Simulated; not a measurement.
# Charge state +3 of Al_i (8-fold void) in Al2O3 (R-3c), part 2 of 2

Wanted: the geometry of Al_i (8-fold void) at charge +3 in Al2O3 (R-3c), and the states that it brings. We take a cell of 80 host atoms with 1 Al put in.

Plane-wave PAW DFT, PBEsol; relaxation and single points of a defect supercell at fixed charge in a uniform background.

So far: The structure; Relaxation, PBEsol.

### 3. Levels and charges at this geometry

Level of this step: plane-wave PAW DFT, PBEsol; single point of a charged defect supercell on the structure relaxed with PBEsol.

The relaxed structure is kept and the sampling changed to a 2×2×2 shifted mesh. This run also reports how far each state near the gap is spread.

The sampling is now a 2×2×2 shifted mesh.

qp3.point/input.yaml

```yaml
crystal:
  checkpoint: "../qp3.relax.run"
  host: checkpoint
total_charge: 3
basis:
  ecutwfc: 420
  xc_grid: 2
hamiltonian:
  xc: pbesol
kpoints:
  mp_grid: { grid: [2, 2, 2], shift: [0.5, 0.5, 0.5] }
scf:
  occupations: { method: fermi_dirac, width: 0.01 }
  max_iter: 60
output:
  forces: true
  eigenvalues: true
  charged_corrections:
    epsilon: [3.3, 3.3, 3.26]
    static_epsilon: [9.72, 9.72, 11.81]
    defect_position: [0.494839, 0.495925, 0.009237]
  eigenstates: { localisation: true }
  populations: true
  band_densities: [{ bands: [v1, v1] }, { bands: [c1, c1] }]
  write_density: true
  write_potential: true
  volumetric_format: npy
  elf: true
checkpoint:
  read: "../qp3.relax.run"
  write: "../qp3.point.run"
  compress: false
  write_wavefunctions: false
  write_every: 100000
```

On the command line:

```bash
$ dft run input.yaml --threads 8 --pin off --max-ram 22609MiB --backend cpu --events-out ev --progress --plain --runs-dir out
```

Numbers of over 12 decimals in the logs are rounded to 6 here.

What it wrote:

```text
[...]
crystal.checkpoint: the structure is that of <dir>, a `relax` run, at its step 5: its result, under pbesol at a charge of 3 e; 81 atoms read, 0 with a starting moment; crystal.structure_sha256 for this input is
[...]
Crystal: 81 atoms, lattice volume = 684.980 Å³
Basis set: ecut = 420 eV, 13367 PW (Γ), exchange–correlation on 144×144×144 points (8 copies of the dense FFT grid, shifted against one another)
Bands: 273, of which v1, the nominal top of the filled ones, is band 192 counted from 1 (191 counted from 0)
Symmetry: 1 space group operations
[...]
k-points: 4 of 8 (time reversal used)
[...]
SCF iter   6: F=-44386.206181 eV  HF=-44386.206181 eV  |F-HF|=2.64e-9  |Δ(HF+E_count)|=   6.54e-8  Δρ=1.16e-6  dr2=7.11e-9  ethr=2.60e-11  ⟨swp⟩=6.2  Hψ=5920  notcnv=0
SCF 1 converged in 6 iterations: F = -44386.206181 eV  dr2 = 7.11e-9
[...]
SCF converged after 6 iterations
Free energy (F): -44386.206181 eV
[...]
Internal energy: -44386.206181 eV  (E = F + TS)
E sigma→0 (E₀):  -44386.206181 eV
Fermi energy:    10.820692 eV
[...]
--- Forces (eV/Å), atoms counted from 1 ---
  atom   1  Al    -0.00076510    -0.00210704     0.00454203
  atom   2  Al    -0.00201013    -0.00178505     0.00011391
  [... 7 atoms left out ...]
  atom  10  O     -0.00786259     0.00667439    -0.00693299
  [... 1 atom left out ...]
  atom  12  Al    -0.00352936     0.00189794     0.00623267
  [... 15 atoms left out ...]
  atom  28  O      0.00400668     0.01145878     0.00689527
  [... 7 atoms left out ...]
  atom  36  O      0.01173751     0.00270938    -0.00595782
  [... 10 atoms left out ...]
  atom  47  O     -0.00848616    -0.00629649     0.01113545
  [... 11 atoms left out ...]
  atom  59  O      0.00084615    -0.01103766    -0.00719964
  [... 3 atoms left out ...]
  atom  63  Al    -0.00149344     0.00495869    -0.00382622
  [... 11 atoms left out ...]
  atom  75  O      0.00888963    -0.00652734     0.00779156
  [... 5 atoms left out ...]
  atom  81  Al     0.00026957     0.00061303    -0.00400746
  max |Σ_I F_I| component: 3.14e-7 eV/Å
[...]
F Makov-Payne    = n/a  (the rows are of the electrons' constant alone; dft place-levels tells what screens the charge)
[...]
--- Band table (eV) ---
[...]
[... further k-points left out ...]
--- Löwdin populations: 81 sites ---
  site symbol       q [e]
     0     Al      1.7056
     1     Al      1.6996
  [... 7 atoms left out ...]
     9      O      6.7339
  [... 1 atom left out ...]
    11     Al      1.7286
  [... 15 atoms left out ...]
    27      O      6.7339
  [... 7 atoms left out ...]
    35      O      6.7339
  [... 10 atoms left out ...]
    46      O      6.7339
  [... 11 atoms left out ...]
    58      O      6.7339
  [... 3 atoms left out ...]
    62     Al      1.7286
  [... 11 atoms left out ...]
    74      O      6.7339
  [... 5 atoms left out ...]
    80     Al      1.7595
  spilling = 0.008050 (of n_electrons = 384.000000)
--- Band densities, each state counted as filled ---
  window                                       electrons  max residual (eV)  cut levels
  bands: [v1, v1]                               2.000000             3.4e-9           1
  bands: [c1, c1]                               2.000000             8.6e-5           0
```

Run time: 39 s. Hardware: 8 threads of Arm Neoverse V2, shared host; peak memory 3.7 GiB.

Under PBEsol at a 2×2×2 shifted mesh the largest force component on this structure is 0.02 eV/Å.

States next to the filling edge at the first k-point, on the run's own zero (eigenstates.tsv). The participation number counts the atoms that a state is spread over, of 81; bands count from 0.

```
spin  band  energy (eV)  occupation  participation  largest share on  share
both   186        7.495        2.00           31.2               O37   0.09
both   187        7.498        2.00           34.1               O58   0.05
both   188        7.561        2.00           24.2                O7   0.11
both   189        7.561        2.00           24.2               O30   0.10
both   190        7.695        2.00           36.9                O7   0.05
both   191        7.696        2.00           36.9               O30   0.05
both   192       13.938        0.00           77.7               O10   0.02
both   193       15.400        0.00           77.0               O28   0.02
both   194       16.129        0.00           49.7              Al63   0.05
both   195       16.562        0.00           64.3              Al12   0.03
both   196       16.604        0.00           49.1               O28   0.05
```

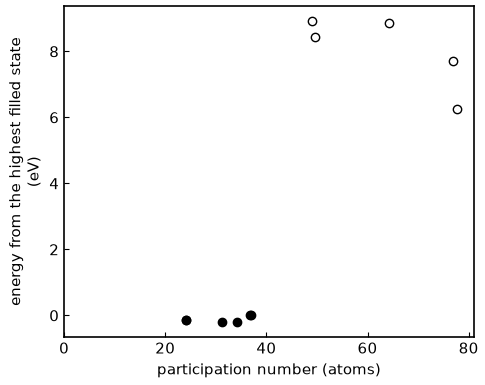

States next to the filling edge at the first k-point: energy against spread. Filled marks are occupied, open marks empty.

Under PBEsol at the first k-point of a 2×2×2 shifted mesh, the highest filled state is spread over 37 of 81 atoms, and the lowest empty one, 6.24 eV above it, is spread over 78 of 81 atoms.

Löwdin populations of the atoms near the centre, and their excess over far atoms of the same element, which can also hold differences between inequivalent host sites (the log counts sites from 0):

```
atom  distance from the centre (Å)  electrons  excess
Al81                          0.08      1.760   0.055
 O47                          1.81      6.734  -0.034
 O10                          1.82      6.734  -0.034
 O28                          1.86      6.734  -0.034
 O59                          1.87      6.734  -0.034
 O75                          1.92      6.734  -0.034
 O36                          1.92      6.734  -0.034
Al63                          2.32      1.729   0.024
```

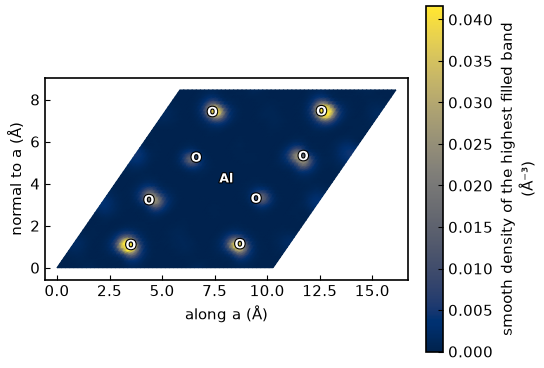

Smooth density of the highest filled band in the ac plane at fractional y = 0.496, through the centre, with atoms of O and Al within 0.45 Å of it.

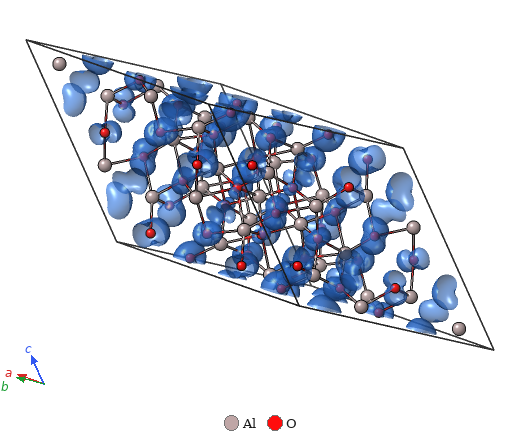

Surface of smooth density of the highest filled band = 0.0068 Å⁻³, which holds about 70 % of the integral of its size. Bonds to atoms that aren't drawn are left out.

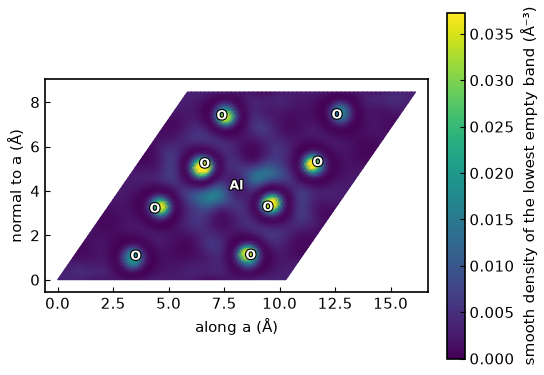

Smooth density of the lowest empty band in the ac plane at fractional y = 0.496, through the centre, with atoms of O and Al within 0.45 Å of it.

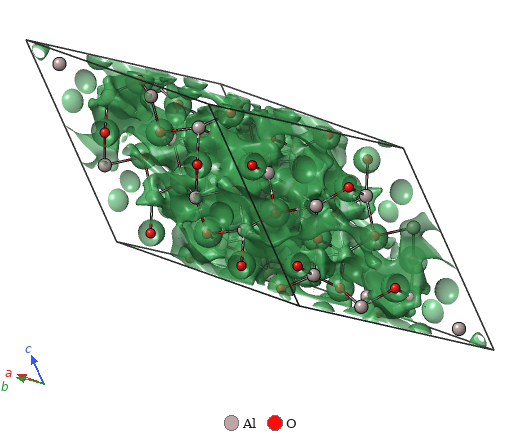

Surface of smooth density of the lowest empty band = 0.0025 Å⁻³, which holds about 70 % of the integral of its size. Bonds to atoms that aren't drawn are left out.

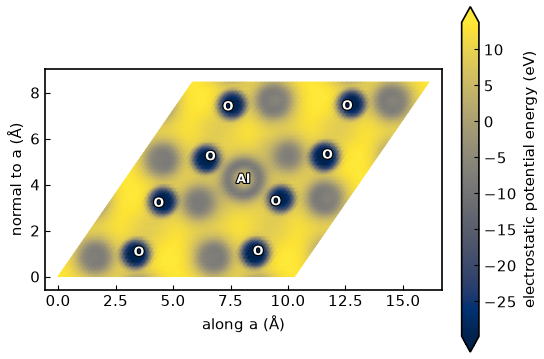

Electrostatic potential energy in the ac plane at fractional y = 0.496, through the centre, with atoms of O and Al within 0.45 Å of it. With pseudopotentials it is smooth inside the atoms' cores, unlike the true potential.

From the caveats of place-levels on the PBEsol run of this state at a 2×2×2 shifted mesh, each cut to its opening words:

- charge +3: it parts from the run at its places by a charge that spreads by about 2.9 Å along one vector (1.4 Å or more is wide), by its potential at epsilon [3.3, 3.3, [...]
- charge +3: its displacements don't fall off away from the defect: farther atoms stand 0.031 Å off the host's places

### 4. What came out

```yaml
charge: +3
total_moment: none, the run has no spin polarisation
energy_gained_in_the_first_finished_relaxation_of_this_state_as_set_up: 11.41 eV, from the start as set up
largest_displacement_from_the_places_given_at_the_start: 0.39 Å
neighbours_of_al81: O 1.87, O 1.87, O 1.87, O 1.87, O 1.87, O 1.87 Å
highest_filled_state_at_the_first_k_point: spread over 37 of 81 atoms
lowest_empty_state_at_the_first_k_point: 6.24 eV above it, spread over 78 of 81 atoms
```

What this shows: At charge +3 the cell relaxes by 11.41 eV from its start (a figure that depends in part on that start) in its first finished relaxation; after the last one (PBEsol) atoms stand up to 0.39 Å from the places given at the start; at the first k-point the highest filled state is spread over 37 of 81 atoms and the lowest empty one lies 6.24 eV above it. place-levels (PBEsol) holds charge +3 at 0 μB, and puts (+3/+2) at 5.86 eV (no change of the lowest state) above the valence top, with a gap of 6.03 eV. The energy fell by 11.409 eV from the randomly displaced start; against the sites as typed, Al12 ends farthest off, by 0.39 Å, once the mean shift is taken out. Against a neutral run at the same places, place-levels reads the difference in charge as wide (2.94 Å where it is widest against the cell, wide from 1.36 Å); the carrier so read can be that of either run. What this leaves open: PBEsol makes the gap too small and tends to spread out bound carriers.

[Logs are printed without paths, hosts, clocks, repeated set-up lines and the standing remarks that a program may print on its own settings, such as how far it seeks lower states.]

[Hosts, paths, dates, database ids (printed as entryN), source tags and the programs' standing remarks are cut or masked in the printed files.]

[A defect's name tells the site on which it was built; relaxed atoms can leave that site.]

[For some hosts the program warned that the k-mesh of the response run may be too coarse for force constants and the static dielectric constant; such warnings are not shown here.]
